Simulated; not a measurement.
**Single-point calculation, with input and output: MgSe**

System: MgSe (P6₃mc, 4 atoms in the cell).
Method: DFT, LDA, all-electron LAPW, scalar-relativistic; levels and slopes on a fine mesh, no spin polarisation.

The structure derives from a Materials Project entry. Figures and captions count atoms from 1; the log counts them from 0 in places.

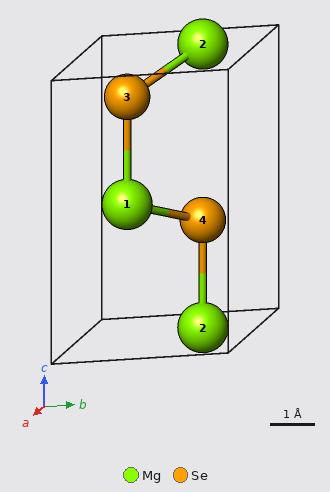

Figure 1. The structure as given in the input (ball-and-stick view of the cell of the calculation, seen slightly off an axis; atoms are numbered from 1 in the order of the input). An atom can appear more than once, as a periodic image.

Input file:
```yaml
crystal:
  lattice:
    - [4.17175154835, 0.0, 0.0]
    - [-2.08587577418, 3.61284281915, 0.0]
    - [0.0, 0.0, 6.71507033386]
  atoms:
    - { symbol: Mg, position: [0.666666666667, 0.333333333333, 0.497782651204] }
    - { symbol: Mg, position: [0.333333333333, 0.666666666667, 0.997782651204] }
    - { symbol: Se, position: [0.666666666667, 0.333333333333, 0.877217348796] }
    - { symbol: Se, position: [0.333333333333, 0.666666666667, 0.377217348796] }
kpoints:
  mp_grid: { grid: [6, 6, 4] }
scf:
  occupations: { method: fixed }
hamiltonian:
  xc: lda
  pseudopotentials: { kind: all_electron, lapw: { basis_error: 0.001 } }
output:
  forces: true
  stress: true
  eigenvalues: true
  eigenstates:
    nscf_kmesh: { grid: [10, 10, 6] }
    de_dk: true
    e_range: [-9, 12.54608606025]
checkpoint:
  write: ck
  write_wavefunctions: false
```

Hardware: 1 thread of Arm Neoverse V2, 24 GiB of memory available, shared host.

Command:
```bash
dft run input.yaml --threads 1 --pin off --max-ram 3072MiB --backend cpu --events-out ev --progress --plain --runs-dir out
```

Log:
```
LAPW: plane waves up to 7.830 Å⁻¹, error target 1.0e-3 eV per atom; small_component_spin mean_spin; Mg in spheres of 1.205 Å, 10 of its electrons in bands, Dirac shells []; Se in spheres of 1.336 Å, 24 of its electrons in bands, Dirac shells [] (how accurate: hamiltonian.pseudopotentials.lapw.basis_error, Limitations)
Engine: dft, aarch64-unknown-linux-gnu
Pseudopotentials: kind: all_electron
Pseudopotential: Mg, LAPW, valence charge 10, lapw/all_electron/scalar/gaussian/Mg, Koelling and Harmon's equation, gaussian nucleus
Pseudopotential: Se, LAPW, valence charge 24, lapw/all_electron/scalar/gaussian/Se, Koelling and Harmon's equation, gaussian nucleus
Functional definition: SPW92
  exchange = slater_x
  correlation = pw_c
davidson cushion auto → on  (no smearing: the cushion is to keep the highest requested band from converging to the state above it; pin scf.eigensolver.cushion to override)
Crystal: 4 atoms, lattice volume = 101.209 Å³
Basis set: ecut = 233.55745896012473 eV, 833 PW (Γ), exchange–correlation at level 2
Bands: 41, of which v1, the nominal top of the filled ones, is band 34 counted from 1 (33 counted from 0)
Symmetry: 12 space group operations
Space group: P63mc (ITA 186), of the structure as read, at distance tolerance 4.7e-5 Å
k-points: 21 of 144 (time reversal used)
Non-local potential: Mg, projectors of the file, none
Non-local potential: Se, projectors of the file, none
Initial density: superposition of atomic densities (chi_scale 0.1, normalization cell, long waves kept (reshape's long-wave potential 0.00 eV rms))
Initial wavefunctions: plane waves of lowest kinetic energy (no species holds an atomic orbital)
Functional: x = slater, c = lda
iter 1 solved again at ethr=3.03e-3 eV; its pass at ethr=1.00e-1 eV (dr2=2.06e0 eV) is discarded
SCF iter   1: F=—  HF=-142944.151236 eV  |F-HF|=—  |Δ(HF+E_count)|=         —  Δρ=3.22e-2  dr2=2.06e0  ethr=3.03e-3  ⟨swp⟩=2.0  Hψ=5581  notcnv=0
preconditioner: auto → Resta (q_TF=auto, 2.553 Å⁻¹)  ε∞=2.8  [insulator: Δε(μ)=3.198 eV  Ē_g=10.958 eV  n_scr=22 (ndim 8)  ℏωp=14.8 eV  f_vac=0.084  ε∞_Penn≈2.8]
SCF iter   2: F=—  HF=-142943.484661 eV  |F-HF|=—  |Δ(HF+E_count)|=   6.67e-1  Δρ=1.53e-2  dr2=4.48e-1  ethr=3.03e-3  ⟨swp⟩=2.0  Hψ=2626  notcnv=0
SCF iter   3: F=—  HF=-142943.390526 eV  |F-HF|=—  |Δ(HF+E_count)|=   9.41e-2  Δρ=5.58e-3  dr2=6.14e-2  ethr=6.59e-4  ⟨swp⟩=2.0  Hψ=2625  notcnv=0
iter 4 solved again at ethr=1.28e-6 eV; its pass at ethr=9.02e-5 eV (dr2=8.70e-4 eV) is discarded
SCF iter   4: F=—  HF=-142943.386032 eV  |F-HF|=—  |Δ(HF+E_count)|=   4.49e-3  Δρ=9.95e-4  dr2=8.70e-4  ethr=1.28e-6  ⟨swp⟩=2.7  Hψ=4556  notcnv=0  defer=1
SCF iter   5: F=—  HF=-142943.381902 eV  |F-HF|=—  |Δ(HF+E_count)|=   4.13e-3  Δρ=3.57e-4  dr2=1.35e-4  ethr=1.28e-6  ⟨swp⟩=3.0  Hψ=2772  notcnv=0
SCF iter   6: F=—  HF=-142943.381988 eV  |F-HF|=—  |Δ(HF+E_count)|=   8.62e-5  Δρ=1.03e-4  dr2=1.59e-5  ethr=1.99e-7  ⟨swp⟩=3.0  Hψ=2809  notcnv=0
SCF iter   7: F=—  HF=-142943.381999 eV  |F-HF|=—  |Δ(HF+E_count)|=   1.10e-5  Δρ=3.68e-5  dr2=2.64e-6  ethr=2.33e-8  ⟨swp⟩=3.0  Hψ=2808  notcnv=0
SCF iter   8: F=—  HF=-142943.382001 eV  |F-HF|=—  |Δ(HF+E_count)|=   1.74e-6  Δρ=4.90e-6  dr2=2.98e-8  ethr=3.88e-9  ⟨swp⟩=3.2  Hψ=2864  notcnv=0
SCF iter   9: F=—  HF=-142943.382001 eV  |F-HF|=—  |Δ(HF+E_count)|=   1.37e-8  Δρ=1.12e-6  dr2=1.94e-9  ethr=4.38e-11  ⟨swp⟩=3.0  Hψ=2838  notcnv=0
SCF iter  10: F=—  HF=-142943.382001 eV  |F-HF|=—  |Δ(HF+E_count)|=  1.16e-10  Δρ=1.30e-7  dr2=2.46e-11  ethr=5.92e-12 (applied; sched 2.86e-12)  ⟨swp⟩=3.0  Hψ=2751  notcnv=0
SCF iter  11: F=-142943.382001 eV  HF=-142943.382001 eV  |F-HF|=2.91e-11  |Δ(HF+E_count)|=  1.16e-10  Δρ=3.96e-8  dr2=2.33e-12  ethr=5.56e-12 (applied; sched 1.00e-12)  ⟨swp⟩=2.0  Hψ=2625  notcnv=0
SCF 1 converged in 11 iterations: F = -142943.382001 eV  dr2 = 2.33e-12
```

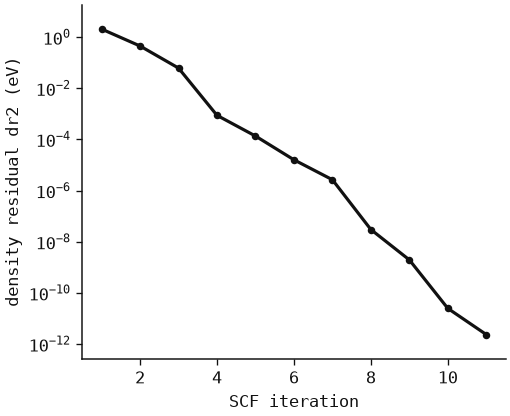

Figure 2. Convergence of the self-consistent field: density residual dr2 against the SCF iteration. The residual falls at every step.

```
NSCF: frozen V_eff on 56 k-points
SCF converged after 11 iterations
Free energy (F): -142943.382001 eV
Harris-Foulkes:  -142943.382001 eV  (|F-HF|=2.91e-11)
Internal energy: -142943.382001 eV  (E = F + TS)
E sigma→0 (E₀):  -142943.382001 eV
Fermi energy:    4.528997 eV
--- Per-component energies (eV) ---
  E_band       = -4019.346622
  E_kinetic    = 146027.525471
  E_xc         = -5469.220142
  E_electrostatic = -283501.687330  (all electrons and nuclei)
  E_smearing   = -0.000000  (= −TS)
  E_closure    = 0.000000  (closes the sum)
  E_atoms      = -142926.560088  (free atoms, spherical and without spin; not in F)
  Σ components = -142943.382001   (vs F -142943.382001, Δ=0.00e0)
  Basis errors (estimates in eV, not in F): energy 4.2e-4 per atom: plane waves 3.9e-4 (2.4e-4 summed), levels above the bands 0.0e0, relativity 2.3e-9, radial functions 2.3e-5, core shells 2.9e-11; eigenvalues (radial functions only) 1.7e-6; not estimated: angular momenta, meshes, grids; target (lapw.basis_error) 1.0e-3; muffin-tin radii Mg 1.205 Å, Se 1.336 Å
--- Forces (eV/Å), atoms counted from 1 ---
  atom   1  Mg     0.00000000     0.00000000    -0.00039680
  atom   2  Mg    -0.00000000    -0.00000000    -0.00039680
  atom   3  Se     0.00000000     0.00000000     0.00039671
  atom   4  Se    -0.00000000    -0.00000000     0.00039671
  max |Σ_I F_I| component: 1.85e-7 eV/Å
--- Stress (GPa, compression-positive) ---
        0.038010      -0.000000      -0.000000
       -0.000000       0.038010      -0.000000
       -0.000000      -0.000000       0.017885
  P = ⅓ Tr σ = 0.0313 GPa (0.313 kbar)
--- Band table (eV; the first three rows and the last of 21) ---
  k-point 0: bands = ["-200.4389", "-200.4389", "-140.4767", "-140.4767", "-140.4767", "-140.4767", "-140.4756", "-140.4756", "-69.1285", "-69.1285", "-41.2446", "-41.2446", "-41.2445", "-41.2445", "-41.2437", "-41.2433", "-41.2390", "-41.2390", "-41.2388", "-41.2388", "-36.5510", "-36.5488", "-36.5477", "-36.5477", "-36.5473", "-36.5473", "-7.3611", "-6.7227", "1.0763", "3.9750", "3.9750", "4.4413", "4.4413", "4.5290", "7.0754", "8.3334", "11.2544", "11.2544", "11.8830", "12.3292", "12.3292"]
  k-point 1: bands = ["-200.4389", "-200.4389", "-140.4767", "-140.4767", "-140.4767", "-140.4767", "-140.4756", "-140.4756", "-69.1285", "-69.1285", "-41.2446", "-41.2446", "-41.2445", "-41.2445", "-41.2436", "-41.2433", "-41.2389", "-41.2389", "-41.2389", "-41.2389", "-36.5507", "-36.5491", "-36.5476", "-36.5476", "-36.5473", "-36.5473", "-7.2783", "-6.8290", "1.4316", "3.6750", "4.0386", "4.0386", "4.3680", "4.3680", "7.8874", "8.4794", "11.2420", "11.2420", "11.4847", "11.9569", "11.9569"]
  k-point 2: bands = ["-200.4389", "-200.4389", "-140.4767", "-140.4767", "-140.4767", "-140.4767", "-140.4756", "-140.4756", "-69.1285", "-69.1285", "-41.2446", "-41.2446", "-41.2446", "-41.2446", "-41.2435", "-41.2435", "-41.2389", "-41.2389", "-41.2389", "-41.2389", "-36.5499", "-36.5499", "-36.5475", "-36.5475", "-36.5475", "-36.5475", "-7.0652", "-7.0652", "2.3895", "2.3895", "4.1985", "4.1985", "4.1985", "4.1985", "8.6262", "8.6262", "11.4490", "11.4490", "11.4490", "11.4490", "11.4824"]
  k-point 20: bands = ["-200.4389", "-200.4389", "-140.4767", "-140.4767", "-140.4767", "-140.4767", "-140.4756", "-140.4756", "-69.1285", "-69.1285", "-41.2444", "-41.2444", "-41.2442", "-41.2442", "-41.2434", "-41.2434", "-41.2389", "-41.2389", "-41.2389", "-41.2389", "-36.5501", "-36.5501", "-36.5485", "-36.5485", "-36.5483", "-36.5483", "-6.5983", "-6.5983", "1.5009", "1.5009", "2.4038", "2.4038", "3.9376", "3.9376", "9.4643", "9.4643", "10.3887", "10.3887", "12.3944", "12.3944", "13.2434"]
--- Fermi surface from the table of eigenstates not read: on its mesh, or on one of the eight of every second point, the electrons fill whole bands (an insulator's do; a metal wants a denser output.eigenstates.nscf_kmesh) ---
```

Results in brief:

| quantity | value |
| --- | --- |
| outcome | converged |
| space group (tolerance 0.01 Å) | P6₃mc (186) |
| electrons in bands (core shells apart) | 68 |
| free energy | −142943.3820 eV |
| Fermi energy | 4.529 eV |
| gap on the k-point mesh | 2.55 eV |
| pressure | 0.03 GPa |
| largest force (length of the vector) | under 0.001 eV/Å |
| wall time | 61 s |
| peak memory | 0.35 GiB |
